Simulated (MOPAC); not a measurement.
# OCS (SMILES O=C=S): AM1

Aim: the adiabatic ionisation energy of OCS at AM1, from 2 runs. 

The calculation is run with MOPAC 23.2.5.

1 further run of the same task is left out (set aside as unsound or not needed).

**Experimental background.**

From NIST CCCBDB, for the gas: dipole moment 0.71 D.

NIST-JANAF tables quotes, for the gas at 298.15 K: heat of formation -33.1 kcal/mol.

The results are compared with them further down.

## 1. The molecule

The species is OCS (3 atoms), meant as a singlet with charge 0. As SMILES, `O=C=S`. All atoms were displaced at random from a relaxed shape. The run starts from this shape.

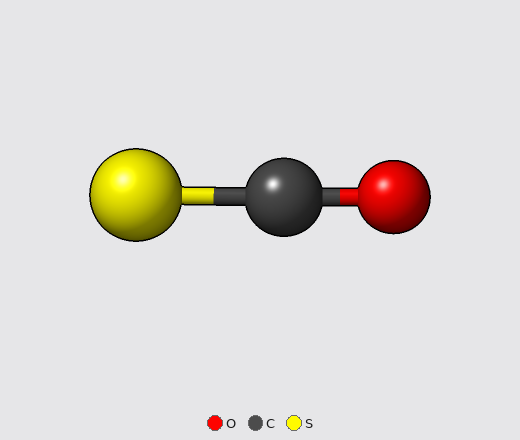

The structure, seen from a chosen angle (oxygen red, carbon dark grey, sulfur yellow).

## 2. A geometry optimisation at AM1

Input file run.mop:

```
AM1 EF MULLIK PRECISE CYCLES=300 GNORM=0.02 DISP AUX(PRECISION=9) THREADS=1
COS

O      0.926482     0.685028     0.592270
C      0.108962     0.068620     0.057872
S     -1.014439    -0.745875    -0.648528
```

Run with:

```bash
$ mopac run.mop
```

run.out:

```text
MOPAC v23.2.5
AM1 CALCULATION RESULTS
[...]
 *  GNORM      - EXIT WHEN GRADIENT NORM DROPS BELOW 0.020
[...]
           Empirical Formula: C O S  =     3 atoms
      MOLECULAR POINT GROUP   :   C2v
[...]
 CYCLE:     1 TIME:   0.000 TIME LEFT:  2.00D  GRAD.:   225.707 HEAT: -22.75706
[...]
 CYCLE:     7 TIME:   0.000 TIME LEFT:  2.00D  GRAD.:     0.009 HEAT: -28.98318
[...]
     SCF FIELD WAS ACHIEVED
[...]
                              SUM =        -28.98318 KCAL/MOL = FINAL HEAT OF FORMATION
          TOTAL ENERGY            =       -642.77693 EV
          ELECTRONIC ENERGY       =      -1245.35205 EV
          CORE-CORE REPULSION     =        602.57513 EV
          COSMO AREA              =         81.58 SQUARE ANGSTROMS
          COSMO VOLUME            =         64.44 CUBIC ANGSTROMS
          GRADIENT NORM           =          0.00860          =       0.00497 PER ATOM
          IONIZATION POTENTIAL    =         10.771131 EV
          HOMO LUMO ENERGIES (EV) =        -10.771 -0.201
          NO. OF FILLED LEVELS    =          8
          MOLECULAR WEIGHT        =         60.0704         POINT GROUP:  C*v
[...]
                             CARTESIAN COORDINATES
   1    O        0.921906874     0.677227593     0.585543422
   2    C        0.061911201     0.043897380     0.036349562
   3    S       -0.982408158    -0.725232338    -0.630602690
           Empirical Formula: C O S  =     3 atoms
      MOLECULAR POINT GROUP   :   C*v
[...]
              NET ATOMIC CHARGES AND DIPOLE CONTRIBUTIONS
  ATOM NO.   TYPE          CHARGE      No. of ELECS.   s-Pop       p-Pop
    1          O          -0.169095        6.1691     1.90460     4.26449
    2          C          -0.005270        4.0053     1.29564     2.70963
    3          S           0.174365        5.8256     1.88248     3.94316
 DIPOLE           X         Y         Z       TOTAL
 POINT-CHG.    -1.573    -1.159    -1.005     2.197
 HYBRID         1.089     0.802     0.695     1.521
 SUM           -0.484    -0.357    -0.309     0.676
[...]
 * JOB ENDED NORMALLY *
[...]
```

It took 0.04 s on 1 thread of Arm Neoverse N1, shared host.

The path in brief:

```csv
step,energy from the first frame kept (eV),largest force (eV/Å)
0,0.0000,7.9277
1,-0.1986,2.6522
2,-0.2686,0.3904
3,-0.2699,0.0657
4,-0.2700,0.0231
5,-0.2700,0.0007
6,-0.2700,0.0003
```

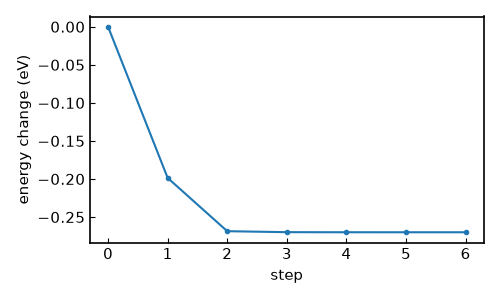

Energy along the run.

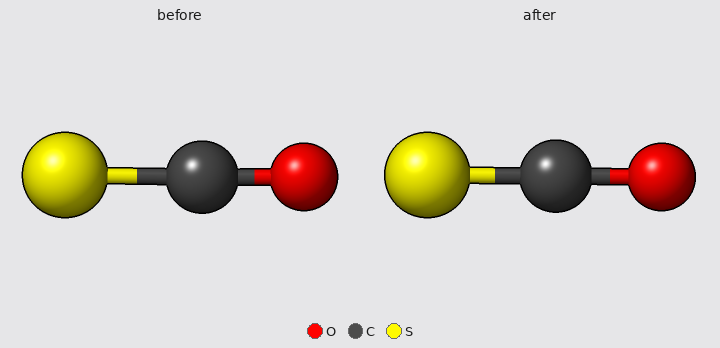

Before and after, at one scale.

After the run. Bond lengths: O1–C2 1.201 Å, C2–S3 1.458 Å. Angles: O1–C2–S3 180.0°.

## 3. The doublet cation: a structure relaxation at AM1

Input file calc.mop:

```
AM1 UHF CYCLES=300 CHARGE=1 DISP GNORM=0.05 AUX(PRECISION=6) THREADS=1
COS, AM1

O      0.921907 1     0.677228 1     0.585543 1
C      0.061911 1     0.043897 1     0.036350 1
S     -0.982408 1    -0.725232 1    -0.630603 1
```

Run with:

```bash
$ mopac calc.mop
```

calc.out:

```text
MOPAC v23.2.5
AM1 CALCULATION RESULTS
[...]
 *  GNORM      - EXIT WHEN GRADIENT NORM DROPS BELOW 0.050
[...]
           Empirical Formula: C O S  =     3 atoms
      MOLECULAR POINT GROUP   :   C*v
[...]
 CYCLE:     1 TIME:   0.008 TIME LEFT:  2.00D  GRAD.:    43.725 HEAT:  210.2545
[...]
 CYCLE:     8 TIME:   0.000 TIME LEFT:  2.00D  GRAD.:     0.024 HEAT:  209.4964
[...]
     SCF FIELD WAS ACHIEVED
[...]
                              SUM =        209.49639 KCAL/MOL = FINAL HEAT OF FORMATION
          TOTAL ENERGY            =       -632.43547 EV
          ELECTRONIC ENERGY       =      -1229.72611 EV
          CORE-CORE REPULSION     =        597.29063 EV
          COSMO AREA              =         81.99 SQUARE ANGSTROMS
          COSMO VOLUME            =         64.89 CUBIC ANGSTROMS
          GRADIENT NORM           =          0.02423          =       0.01399 PER ATOM
          IONIZATION POTENTIAL    =         16.875794 EV
          ALPHA SOMO LUMO (EV)    =        -18.046 -7.473
          BETA  SOMO LUMO (EV)    =        -16.876 -9.919
          NO. OF ALPHA ELECTRONS  =          8
          NO. OF BETA  ELECTRONS  =          7
          MOLECULAR WEIGHT        =         60.0704         POINT GROUP:  C*v
[...]
                             CARTESIAN COORDINATES
   1    O        0.931883049     0.684644322     0.591977491
   2    C        0.079978890     0.057169312     0.047857440
   3    S       -1.000514381    -0.738594837    -0.642191994
           Empirical Formula: C O S  =     3 atoms
      MOLECULAR POINT GROUP   :   C*v
[...]
              NET ATOMIC CHARGES AND DIPOLE CONTRIBUTIONS
  ATOM NO.   TYPE          CHARGE      No. of ELECS.   s-Pop       p-Pop
    1          O           0.170961        5.8290     1.90383     3.92521
    2          C          -0.130380        4.1304     1.32483     2.80555
    3          S           0.959419        5.0406     1.90218     3.13840
 DIPOLE           X         Y         Z       TOTAL
 POINT-CHG.    -2.600    -1.915    -1.660     3.631
 HYBRID         1.099     0.810     0.702     1.535
 SUM           -1.500    -1.105    -0.958     2.095
[...]
                    (S**2)  =    0.919681
[...]
 * JOB ENDED NORMALLY *
[...]
```

It took 0.04 s on 1 thread of Arm Neoverse N1, shared host.

Steps, from the record of the run:

```csv
step,energy from the first frame kept (eV),largest force (eV/Å)
0,0.0000,1.3788
1,-0.0092,2.3016
2,-0.0314,0.4458
3,-0.0326,0.1156
4,-0.0328,0.0949
5,-0.0329,0.0149
6,-0.0329,0.0042
7,-0.0329,0.0008
```

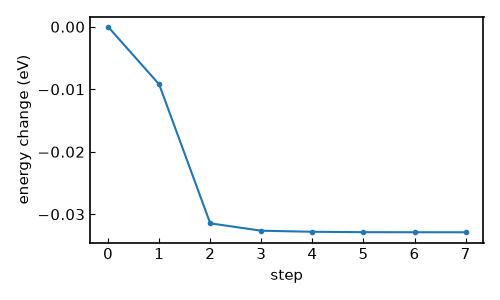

Energy along the run.

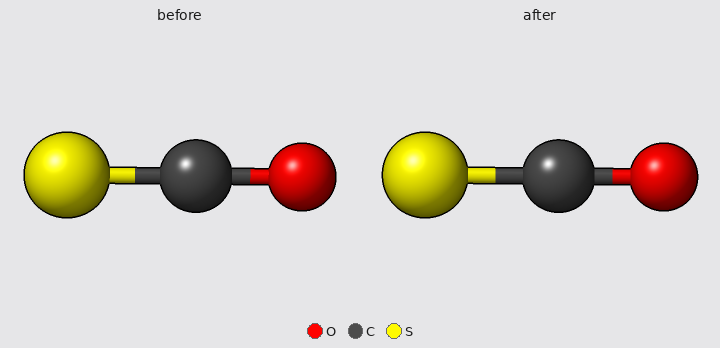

Before and after, at one scale.

After the run. Bond lengths: O1–C2 1.190 Å, C2–S3 1.509 Å. Angles: O1–C2–S3 180.0°.

## 4. Results

Level: AM1.

```
                                                               quantity           value
                                    run 1, AM1: total energy at the end    -23.62162 Eh
                                              run 1, AM1: dipole moment          0.68 D
                                                run 1, AM1: HOMO energy       -10.77 eV
                                                run 1, AM1: LUMO energy        -0.20 eV
                                              run 1, AM1: HOMO–LUMO gap        10.57 eV
                                          run 1, AM1: heat of formation  -29.0 kcal/mol
                                doublet cation: total energy at the end    -23.24157 Eh
                             doublet cation: HOMO energy (over α and β)       -16.88 eV
                             doublet cation: LUMO energy (over α and β)        -9.92 eV
                                      doublet cation: heat of formation  209.5 kcal/mol
                                                   doublet cation: ⟨S²⟩           0.920
adiabatic ionisation energy (to the doublet cation, no zero-point term)       10.341 eV
```

**Reading.** The adiabatic ionisation energy (to the doublet cation, no zero-point term) is 10.34 eV (998 kJ/mol). The optimisation (run 1, AM1) took 6 steps and changed the energy by -0.270 eV. Mulliken charges (run 1, AM1) run from -0.20 on O1 to +0.27 on S3. Experiment gives 0.71 D for the dipole moment (NIST CCCBDB), so the computed value is 0.03 D (5 %) too low. The measured heat of formation at 298 K is -33.1 kcal/mol (NIST-JANAF tables); the method is off by +4.1 kcal/mol. ⟨S²⟩ (doublet cation) is 0.92 where a pure doublet has 0.75: the reference is spin-contaminated.
